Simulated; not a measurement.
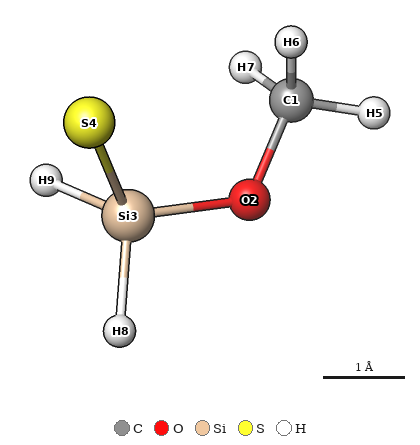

*The starting structure (ball-and-stick view, seen at a tilt; atoms are numbered from 1 in the order of the input).*

Bond lengths as drawn: C–H 1.09 to 1.10 Å, C–O 1.41 Å, H–Si 1.48 to 1.49 Å, O–Si 1.63 Å and S–Si 2.12 Å.

## Molecular dynamics, with input and output: CH5OSSi

The run: molecular dynamics of CH5OSSi, multiplicity 2, SMILES CO[SiH2][S]. Method and program: UKS r2SCAN/def2-SVP.

The geometry comes from this level: PBE0-D4/def2-TZVP. Figures and captions count atoms from 1; the log counts them from 0 in places.

**Log**
```
Functional definition: r2SCAN
  name "r2SCAN"
  cite "Furness, Kaplan, Ning, Perdew & Sun, J. Phys. Chem. Lett. 11, 8208 (2020) doi:10.1021/acs.jpclett.0c02405"
  cite "Furness, Kaplan, Ning, Perdew & Sun, J. Phys. Chem. Lett. 11, 9248 (2020) doi:10.1021/acs.jpclett.0c03077"
  parent r2scan
  parameter k0 = 0.174
  parameter k1 = 0.065
  parameter a1 = 4.9479
  exchange = r2scan_x(k0 = k0, k1 = k1, a1 = a1)
  correlation = r2scan_c
992 factors; their error is unknown
mean field evaluation 1: about -21862.8071 eV, gradient 3.3e1 eV
mean field evaluation 2: about -21833.2943 eV, gradient 8.1e1 eV
mean field evaluation 4: about -21867.2917 eV, gradient 4.3e0 eV
mean field evaluation 8: about -21867.4013 eV, gradient 1.8e-1 eV
mean field evaluation 16: about -21867.3362 eV, gradient 2.1e-3 eV
mean field evaluation 32: about -21861.9675 eV, gradient 2.3e1 eV
mean field -21867.33624022 eV, -803.6097846152 hartree, gradient 3.0e-6 eV, S^2 0.754781; 4 other end points of the search recorded, 0 dependent functions left out
the calculation of the forces begins
reference -21867.33625055 eV, -803.6097849948 hartree; 25, 24 occupied and 64, 65 virtual orbitals, 992 factors
md step     0: t =     0.00 fs  T =   444.4 K  F+E_penalty+E_count = -21867.33624022 eV  E_kin = 0.517040 eV  (114 SCF iters)
these checks for a lower state are left out or cut short: starts, cluster_reference, orbital_swaps, neighbouring_geometries, increment
992 factors; their error is unknown
mean field -21867.28127888 eV, -803.6077648234 hartree, gradient 1.5e-5 eV, S^2 0.754829; 0 other end points of the search recorded, 0 dependent functions left out
the calculation of the forces begins
reference -21867.28128926 eV, -803.6077652047 hartree; 25, 24 occupied and 64, 65 virtual orbitals, 992 factors
md step     1: t =     2.00 fs  T =   418.5 K  F+E_penalty+E_count = -21867.28127888 eV  E_kin = 0.486882 eV  (46 SCF iters)
[... from here on the SCF iterations and repeated set-up lines of each step are left out, up to the last step ...]
md step     2: t =     4.00 fs  T =   286.8 K  F+E_penalty+E_count = -21867.17098883 eV  E_kin = 0.333662 eV  (52 SCF iters)
md step     3: t =     6.00 fs  T =   216.4 K  F+E_penalty+E_count = -21867.02636948 eV  E_kin = 0.251742 eV  (64 SCF iters)
md step     4: t =     8.00 fs  T =   210.1 K  F+E_penalty+E_count = -21867.01015053 eV  E_kin = 0.244435 eV  (61 SCF iters)
md step     5: t =    10.00 fs  T =   214.0 K  F+E_penalty+E_count = -21867.04992905 eV  E_kin = 0.248999 eV  (96 SCF iters)
md step     6: t =    12.00 fs  T =   236.7 K  F+E_penalty+E_count = -21867.03598732 eV  E_kin = 0.275391 eV  (54 SCF iters)
md step     7: t =    14.00 fs  T =   258.7 K  F+E_penalty+E_count = -21867.05808062 eV  E_kin = 0.300956 eV  (57 SCF iters)
md step     8: t =    16.00 fs  T =   235.6 K  F+E_penalty+E_count = -21866.99915593 eV  E_kin = 0.274067 eV  (54 SCF iters)
md step     9: t =    18.00 fs  T =   300.7 K  F+E_penalty+E_count = -21867.07127696 eV  E_kin = 0.349795 eV  (47 SCF iters)
md step    10: t =    20.00 fs  T =   440.8 K  F+E_penalty+E_count = -21867.16536984 eV  E_kin = 0.512781 eV  (46 SCF iters)
md step    11: t =    22.00 fs  T =   417.8 K  F+E_penalty+E_count = -21867.13515276 eV  E_kin = 0.486003 eV  (45 SCF iters)
md step    12: t =    24.00 fs  T =   324.1 K  F+E_penalty+E_count = -21867.09371788 eV  E_kin = 0.377039 eV  (45 SCF iters)
md step    13: t =    26.00 fs  T =   196.0 K  F+E_penalty+E_count = -21866.98775254 eV  E_kin = 0.228023 eV  (46 SCF iters)
md step    14: t =    28.00 fs  T =   267.4 K  F+E_penalty+E_count = -21866.99594917 eV  E_kin = 0.311127 eV  (45 SCF iters)
md step    15: t =    30.00 fs  T =   336.9 K  F+E_penalty+E_count = -21867.02646167 eV  E_kin = 0.391980 eV  (42 SCF iters)
md step    16: t =    32.00 fs  T =   326.5 K  F+E_penalty+E_count = -21867.03194503 eV  E_kin = 0.379838 eV  (45 SCF iters)
md step    17: t =    34.00 fs  T =   347.2 K  F+E_penalty+E_count = -21867.08700663 eV  E_kin = 0.403886 eV  (47 SCF iters)
md step    18: t =    36.00 fs  T =   327.0 K  F+E_penalty+E_count = -21867.03068850 eV  E_kin = 0.380424 eV  (49 SCF iters)
md step    19: t =    38.00 fs  T =   348.9 K  F+E_penalty+E_count = -21867.08544108 eV  E_kin = 0.405868 eV  (60 SCF iters)
md step    20: t =    40.00 fs  T =   363.1 K  F+E_penalty+E_count = -21867.13640164 eV  E_kin = 0.422378 eV  (63 SCF iters)
md step    21: t =    42.00 fs  T =   353.5 K  F+E_penalty+E_count = -21867.15178576 eV  E_kin = 0.411183 eV  (100 SCF iters)
md step    22: t =    44.00 fs  T =   346.4 K  F+E_penalty+E_count = -21867.13518310 eV  E_kin = 0.403007 eV  (85 SCF iters)
md step    23: t =    46.00 fs  T =   272.1 K  F+E_penalty+E_count = -21867.06558744 eV  E_kin = 0.316532 eV  (64 SCF iters)
md step    24: t =    48.00 fs  T =   270.3 K  F+E_penalty+E_count = -21867.03102402 eV  E_kin = 0.314443 eV  (63 SCF iters)
md step    25: t =    50.00 fs  T =   286.0 K  F+E_penalty+E_count = -21867.01972460 eV  E_kin = 0.332736 eV  (76 SCF iters)
md step    26: t =    52.00 fs  T =   268.2 K  F+E_penalty+E_count = -21867.01394454 eV  E_kin = 0.312016 eV  (47 SCF iters)
md step    27: t =    54.00 fs  T =   324.5 K  F+E_penalty+E_count = -21867.02288158 eV  E_kin = 0.377505 eV  (43 SCF iters)
md step    28: t =    56.00 fs  T =   328.3 K  F+E_penalty+E_count = -21867.01195360 eV  E_kin = 0.381947 eV  (46 SCF iters)
md step    29: t =    58.00 fs  T =   359.1 K  F+E_penalty+E_count = -21867.05384474 eV  E_kin = 0.417720 eV  (45 SCF iters)
md step    30: t =    60.00 fs  T =   391.1 K  F+E_penalty+E_count = -21867.08877963 eV  E_kin = 0.455019 eV  (44 SCF iters)
md step    31: t =    62.00 fs  T =   502.7 K  F+E_penalty+E_count = -21867.11357800 eV  E_kin = 0.584839 eV  (44 SCF iters)
md step    32: t =    64.00 fs  T =   545.9 K  F+E_penalty+E_count = -21867.17161013 eV  E_kin = 0.635095 eV  (43 SCF iters)
md step    33: t =    66.00 fs  T =   480.6 K  F+E_penalty+E_count = -21867.08086071 eV  E_kin = 0.559120 eV  (43 SCF iters)
md step    34: t =    68.00 fs  T =   366.9 K  F+E_penalty+E_count = -21866.99073278 eV  E_kin = 0.426794 eV  (42 SCF iters)
md step    35: t =    70.00 fs  T =   376.2 K  F+E_penalty+E_count = -21866.97789539 eV  E_kin = 0.437679 eV  (40 SCF iters)
md step    36: t =    72.00 fs  T =   439.0 K  F+E_penalty+E_count = -21866.99651259 eV  E_kin = 0.510692 eV  (42 SCF iters)
md step    37: t =    74.00 fs  T =   490.7 K  F+E_penalty+E_count = -21867.08400585 eV  E_kin = 0.570837 eV  (43 SCF iters)
md step    38: t =    76.00 fs  T =   502.3 K  F+E_penalty+E_count = -21867.15200917 eV  E_kin = 0.584329 eV  (45 SCF iters)
md step    39: t =    78.00 fs  T =   486.3 K  F+E_penalty+E_count = -21867.14314581 eV  E_kin = 0.565779 eV  (49 SCF iters)
md step    40: t =    80.00 fs  T =   440.6 K  F+E_penalty+E_count = -21867.09042930 eV  E_kin = 0.512540 eV  (46 SCF iters)
md step    41: t =    82.00 fs  T =   406.8 K  F+E_penalty+E_count = -21867.05897413 eV  E_kin = 0.473253 eV  (126 SCF iters)
md step    42: t =    84.00 fs  T =   427.6 K  F+E_penalty+E_count = -21867.06163979 eV  E_kin = 0.497431 eV  (46 SCF iters)
md step    43: t =    86.00 fs  T =   377.9 K  F+E_penalty+E_count = -21867.01169899 eV  E_kin = 0.439678 eV  (46 SCF iters)
md step    44: t =    88.00 fs  T =   287.5 K  F+E_penalty+E_count = -21866.92596950 eV  E_kin = 0.334513 eV  (47 SCF iters)
md step    45: t =    90.00 fs  T =   251.3 K  F+E_penalty+E_count = -21866.90148456 eV  E_kin = 0.292319 eV  (48 SCF iters)
md step    46: t =    92.00 fs  T =   350.1 K  F+E_penalty+E_count = -21866.97634611 eV  E_kin = 0.407343 eV  (47 SCF iters)
md step    47: t =    94.00 fs  T =   454.4 K  F+E_penalty+E_count = -21867.05489420 eV  E_kin = 0.528663 eV  (46 SCF iters)
md step    48: t =    96.00 fs  T =   354.6 K  F+E_penalty+E_count = -21867.01002205 eV  E_kin = 0.412533 eV  (47 SCF iters)
md step    49: t =    98.00 fs  T =   357.7 K  F+E_penalty+E_count = -21866.99351835 eV  E_kin = 0.416171 eV  (47 SCF iters)
these checks for a lower state are left out or cut short: starts, cluster_reference, orbital_swaps, neighbouring_geometries, increment
992 factors; their error is unknown
mean field -21866.96057954 eV, -803.5959793397 hartree, gradient 1.4e-5 eV, S^2 0.755098; 0 other end points of the search recorded, 0 dependent functions left out
the calculation of the forces begins
reference -21866.96058992 eV, -803.5959797215 hartree; 25, 24 occupied and 64, 65 virtual orbitals, 992 factors
992 factors; their error is unknown
mean field evaluation 704: about -21866.9606 eV, gradient 1.3e-2 eV
mean field -21866.96057954 eV, -803.5959793397 hartree, gradient 1.4e-5 eV, S^2 0.755098; 4 other end points of the search recorded, 0 dependent functions left out
the calculation of the forces begins
reference -21866.96058992 eV, -803.5959797215 hartree; 25, 24 occupied and 64, 65 virtual orbitals, 992 factors
md step    50: t =   100.00 fs  T =   356.0 K  F+E_penalty+E_count = -21866.96057954 eV  E_kin = 0.414154 eV  (84 SCF iters)
```

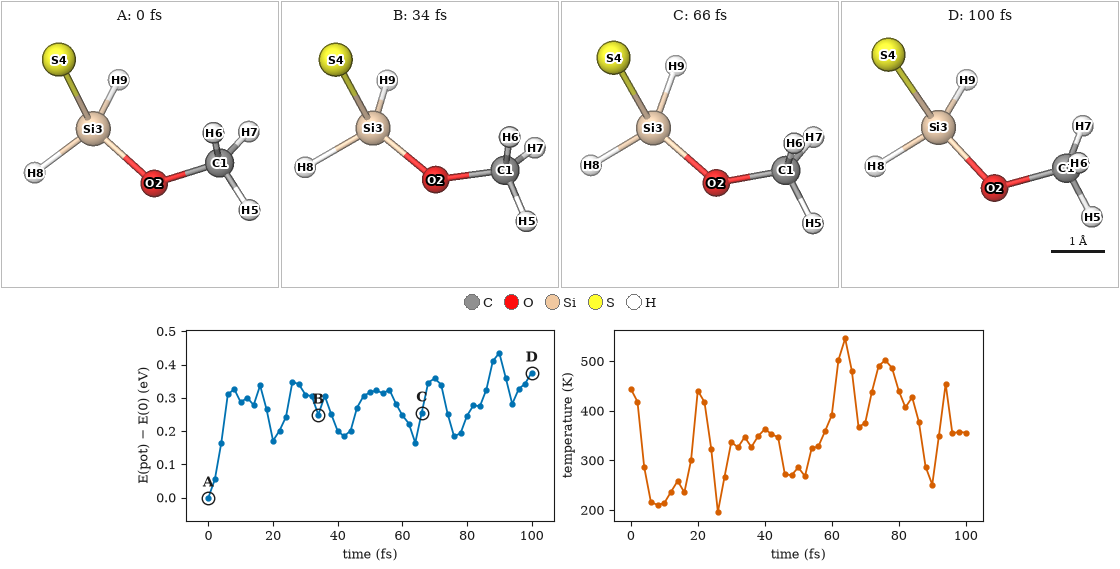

*Frames of the molecular dynamics (ball-and-stick, seen at a tilt) above the curves, on which the letters mark them.*

The trajectory kept here has 51 frames over 100 fs. The temperature starts at 444 K, ranges from 196 to 546 K and averages 393 K over the second half. The potential energy ends 0.376 eV above its first value. After an unweighted best fit of the last frame on the first, the root-mean-square displacement is 0.29 Å, and H6 has moved furthest (0.50 Å).

```
Total energy: -21866.96058992 eV, -803.5959797215 hartree
Atom 0 at    -0.388436     1.520796     0.540448 Å, force     1.267938     0.236753    -1.156833 eV/Å
Atom 1 at     0.634666     0.802006    -0.223505 Å, force    -0.577899     0.692029     1.622076 eV/Å
Atom 2 at     0.508769    -0.809994    -0.396565 Å, force     0.383437    -2.356012    -0.800986 eV/Å
Atom 3 at     0.911509    -2.327818     1.120256 Å, force    -0.186997     0.842549    -0.319816 eV/Å
Atom 4 at    -0.267474     2.496697     0.095888 Å, force    -0.720005     0.883218    -0.254020 eV/Å
Atom 5 at    -0.143070     1.717351     1.606671 Å, force    -0.138343    -0.941512    -0.153974 eV/Å
Atom 6 at    -1.377506     1.088045     0.302214 Å, force     0.010697     0.217692     0.539192 eV/Å
Atom 7 at     1.552335    -1.172713    -1.435581 Å, force    -0.262335     0.190175     0.275195 eV/Å
Atom 8 at    -0.868460    -1.196294    -0.910764 Å, force     0.223506     0.235106     0.249164 eV/Å
Dipole moment:    -0.311397     0.379845     0.034160 e Å
```

**Trajectory as extended XYZ (Å, eV, eV/Å), 11 of the 51 frames kept, from step=0 to step=50**
```
9
Properties=species:S:1:pos:R:3:forces:R:3 step=0 time_fs=0.0 energy=-21867.33624 temperature=444.4
C    -0.8712    0.9789    0.4399    0.2275   0.0261  -0.1119
O     0.3737    0.7251   -0.1749   -0.1568   0.6429   0.1196
Si    0.9148   -0.7699   -0.5485    0.3007  -0.5263  -0.1363
S     1.0551   -2.1191    1.0756    0.0085  -0.1344   0.1511
H    -0.9652    2.0562    0.5805   -0.0720   0.3159   0.0612
H    -0.9378    0.4876    1.4157   -0.0440  -0.1476   0.2968
H    -1.7017    0.6335   -0.1859   -0.2787  -0.0911  -0.1676
H     2.2482   -0.5630   -1.1545    0.1055   0.0013  -0.0879
H    -0.0274   -1.4757   -1.4652   -0.0907  -0.0869  -0.1251
9
Properties=species:S:1:pos:R:3:forces:R:3 step=5 time_fs=10.0 energy=-21867.04993 temperature=214.0
C    -0.8396    1.0631    0.4519   -0.8559  -0.5815  -0.7671
O     0.3615    0.7434   -0.1630    0.9889  -0.8435   0.0924
Si    0.8841   -0.8184   -0.5632   -0.1231   2.0292  -0.6447
S     1.0692   -2.1281    1.0834   -0.0976  -0.1958  -0.2452
H    -0.9293    2.1331    0.5142    0.1820   0.9587   0.5152
H    -0.9892    0.5798    1.4343    0.0502   0.0805   0.0304
H    -1.6762    0.8011   -0.2268   -0.2663  -0.3289   0.2334
H     2.2505   -0.4490   -1.0844   -0.0349  -0.5145   0.1944
H     0.0301   -1.1528   -1.7819    0.1567  -0.6042   0.5913
9
Properties=species:S:1:pos:R:3:forces:R:3 step=10 time_fs=20.0 energy=-21867.16537 temperature=440.8
C    -0.8193    1.1496    0.4200    0.6799  -0.7296   0.5251
O     0.3980    0.7109   -0.1632   -0.6511  -0.2457  -0.1915
Si    0.8536   -0.8286   -0.5885    1.2916   0.6253   0.4764
S     1.0693   -2.1458    1.0804   -0.2203  -0.0281  -0.2937
H    -0.6815    2.1995    0.5929   -0.3561   1.0854  -0.1973
H    -0.9576    0.7352    1.4312    0.0556  -0.3753   0.1045
H    -1.7243    0.9056   -0.1507   -0.0357   0.1605  -0.3830
H     2.3123   -0.5763   -0.9542   -0.4433  -0.2931  -0.0115
H     0.1226   -1.3805   -1.7484   -0.3205  -0.1994  -0.0291
9
Properties=species:S:1:pos:R:3:forces:R:3 step=15 time_fs=30.0 energy=-21867.02646 temperature=336.9
C    -0.7749    1.2491    0.4292    0.1678  -1.8586  -0.4487
O     0.4039    0.6790   -0.1398   -0.2119   0.8116  -0.6375
Si    0.8304   -0.8310   -0.6153   -0.2955  -1.0262   1.5252
S     1.0580   -2.1536    1.0823   -0.2724   0.0751  -0.1286
H    -0.6725    2.3102    0.5471    0.4484   0.8776   0.2765
H    -0.9341    0.7248    1.3849   -0.3305   0.3569   0.1677
H    -1.6419    1.0928   -0.2346   -0.0907  -0.1224   0.0468
H     2.2161   -0.8904   -0.9830    1.0343   0.5041  -0.5847
H     0.0507   -1.6355   -1.5882   -0.4494   0.3819  -0.2167
9
Properties=species:S:1:pos:R:3:forces:R:3 step=20 time_fs=40.0 energy=-21867.13640 temperature=363.1
C    -0.7134    1.2775    0.4304   -0.8097  -0.1325   0.0591
O     0.3948    0.6743   -0.1290    1.1437  -0.7687  -0.2411
Si    0.8055   -0.8616   -0.5979   -0.1864   0.0044   0.1094
S     1.0359   -2.1664    1.0851   -0.0335  -0.0583  -0.2243
H    -0.4480    2.3015    0.5721    0.0831   1.3735   0.0158
H    -1.0512    0.9618    1.4464    0.3187  -0.6478  -0.3982
H    -1.5484    1.2258   -0.2837   -0.3928   0.0453   0.1603
H     2.1709   -0.7573   -1.2769   -0.7207  -0.0081   0.2112
H    -0.3126   -1.4728   -1.4644    0.5976   0.1922   0.3078
9
Properties=species:S:1:pos:R:3:forces:R:3 step=25 time_fs=50.0 energy=-21867.01972 temperature=286.0
C    -0.6720    1.3414    0.4377    0.2161  -1.1403   0.0555
O     0.4329    0.6485   -0.1439   -0.5592   1.6169   0.3157
Si    0.7814   -0.8801   -0.5682    0.0395   0.3462  -0.9223
S     1.0045   -2.1830    1.0814    0.1673  -0.1665  -0.1907
H    -0.4219    2.3987    0.4361    0.3060   0.4325   0.5567
H    -0.8668    0.9099    1.4613   -0.0302   0.6634  -0.6162
H    -1.6040    1.3163   -0.1723    0.2472  -0.5826   0.0377
H     1.8510   -0.6334   -1.6372   -0.0578  -0.5148   0.7987
H    -0.3838   -1.3654   -1.3453   -0.3290  -0.6549  -0.0351
9
Properties=species:S:1:pos:R:3:forces:R:3 step=30 time_fs=60.0 energy=-21867.08878 temperature=391.1
C    -0.6068    1.3840    0.4414   -0.5836  -1.7629   1.7078
O     0.4539    0.6988   -0.1363    1.2180   0.0447  -0.9837
Si    0.7479   -0.8785   -0.5426   -0.9696   0.1032   0.2955
S     0.9884   -2.2141    1.0761    0.2008   0.0228  -0.0084
H    -0.4466    2.4517    0.5227    0.1829   0.6501  -0.6966
H    -0.6538    1.0662    1.5269   -0.4323   0.1085  -0.6422
H    -1.5504    1.0867   -0.0676    0.0430   0.5633   0.2601
H     1.7045   -0.9404   -1.6500    0.6112   0.2312   0.0101
H    -0.4562   -1.5597   -1.1321   -0.2702   0.0390   0.0575
9
Properties=species:S:1:pos:R:3:forces:R:3 step=35 time_fs=70.0 energy=-21866.97789 temperature=376.2
C    -0.5505    1.4178    0.4997   -0.8580  -0.1626  -1.3027
O     0.5277    0.7583   -0.1689   -0.4269  -0.9102   0.2199
Si    0.6811   -0.8733   -0.5039   -0.3189  -0.6592   0.4206
S     0.9869   -2.2454    1.0744    0.0998   0.0418   0.3998
H    -0.3995    2.4453    0.1864   -0.0312   0.7818   0.6969
H    -0.6682    1.2565    1.5853    0.7236   0.0421  -0.0130
H    -1.5745    1.1882    0.0816    0.7259  -0.3738  -0.0214
H     1.8588   -1.1042   -1.4101   -0.4762   0.4686  -0.0905
H    -0.6438   -1.6222   -0.8441    0.5619   0.7716  -0.3096
9
Properties=species:S:1:pos:R:3:forces:R:3 step=40 time_fs=80.0 energy=-21867.09043 temperature=440.6
C    -0.4973    1.4732    0.4925    1.1528  -0.8004  -0.4904
O     0.5891    0.7913   -0.2000   -0.6874  -0.0074   0.5242
Si    0.6123   -0.8823   -0.4476    0.3448   1.4878  -0.5566
S     0.9809   -2.2728    1.0912    0.0009  -0.0213   0.1715
H    -0.4380    2.5577    0.3018   -0.1113  -0.1485  -0.5372
H    -0.2760    1.4055    1.5727   -0.6789  -0.3817   0.0807
H    -1.4632    1.0227    0.1378    0.3048   0.5266   0.6822
H     1.8010   -0.9016   -1.4021   -0.5803  -0.4101   0.2222
H    -0.7845   -1.2048   -0.9236    0.2548  -0.2448  -0.0965
9
Properties=species:S:1:pos:R:3:forces:R:3 step=45 time_fs=90.0 energy=-21866.90148 temperature=251.3
C    -0.3777    1.4965    0.4740   -2.2224  -0.9037   2.2901
O     0.5876    0.8344   -0.2038    1.3290  -1.4984  -0.9712
Si    0.5574   -0.8492   -0.4134    0.0925   1.0789  -0.1026
S     0.9505   -2.3056    1.1223   -0.2137   0.6052  -0.3865
H    -0.4957    2.5320    0.2008    0.4162   0.8609  -0.1373
H    -0.2189    1.3356    1.5613    0.1790   0.8796   0.1396
H    -1.4241    1.0672    0.4136    0.4323  -0.0294  -0.6902
H     1.5684   -0.9925   -1.4539    0.6369  -0.3675  -0.2441
H    -0.7557   -0.9808   -1.0566   -0.6498  -0.6257   0.1022
9
Properties=species:S:1:pos:R:3:forces:R:3 step=50 time_fs=100.0 energy=-21866.96058 temperature=356.0
C    -0.3884    1.5208    0.5404    1.2679   0.2368  -1.1568
O     0.6347    0.8020   -0.2235   -0.5779   0.6920   1.6221
Si    0.5088   -0.8100   -0.3966    0.3834  -2.3560  -0.8010
S     0.9115   -2.3278    1.1203   -0.1870   0.8425  -0.3198
H    -0.2675    2.4967    0.0959   -0.7200   0.8832  -0.2540
H    -0.1431    1.7174    1.6067   -0.1383  -0.9415  -0.1540
H    -1.3775    1.0880    0.3022    0.0107   0.2177   0.5392
H     1.5523   -1.1727   -1.4356   -0.2623   0.1902   0.2752
H    -0.8685   -1.1963   -0.9108    0.2235   0.2351   0.2492
```

This output came from the following input.

**The input**
```yaml
crystal:
  periodic: [false, false, false]
  atoms:
    - {symbol: C, position_ang: [-0.871218, 0.978900, 0.439865]}
    - {symbol: O, position_ang: [0.373685, 0.725124, -0.174851]}
    - {symbol: Si, position_ang: [0.914812, -0.769912, -0.548545]}
    - {symbol: S, position_ang: [1.055141, -2.119085, 1.075629]}
    - {symbol: H, position_ang: [-0.965242, 2.056244, 0.580530]}
    - {symbol: H, position_ang: [-0.937769, 0.487623, 1.415746]}
    - {symbol: H, position_ang: [-1.701731, 0.633492, -0.185939]}
    - {symbol: H, position_ang: [2.248186, -0.563003, -1.154499]}
    - {symbol: H, position_ang: [-0.027362, -1.475685, -1.465239]}
basis:
  gaussian: {orbitals: def2-SVP}
magnetization: {spin_polarized: true, initial_magnetization: 1}
hamiltonian: {xc: {name: r2SCAN}}
md: {timestep: 2 fs, n_steps: 50, ensemble: nvt_langevin, temperature: 500, initial_velocities: maxwell_boltzmann, friction: 0.01, seed: 233}
```

Launch command:
```bash
dft run in.yaml --threads 4 --pin off --events-out ev --progress --plain --max-ram 10444MiB
```

**Results in brief**

```csv
quantity,value
outcome,finished
mean temperature over the second half,393 K
trajectory,"50 steps, 100 fs"
ensemble,nvt_langevin
temperature in the input,500 K
time step,2 fs
potential energy (last step),−21866.9606 eV
⟨S²⟩ (last step),0.755
SCF solution under orbital rotations (last step),stable
largest force (length of the vector) (last step),2.518 eV/Å
dipole moment (last step),2.36 D
hardware,"4 threads of Arm Neoverse V2, 23 GiB of memory available, shared host"
wall time,2.7 min (CPU time 10 min)
peak memory,0.41 GiB
```

**Notes**

So short a trajectory is not equilibrated. The logged temperature at the start can lie below the typed one, since it is counted over all degrees of freedom.
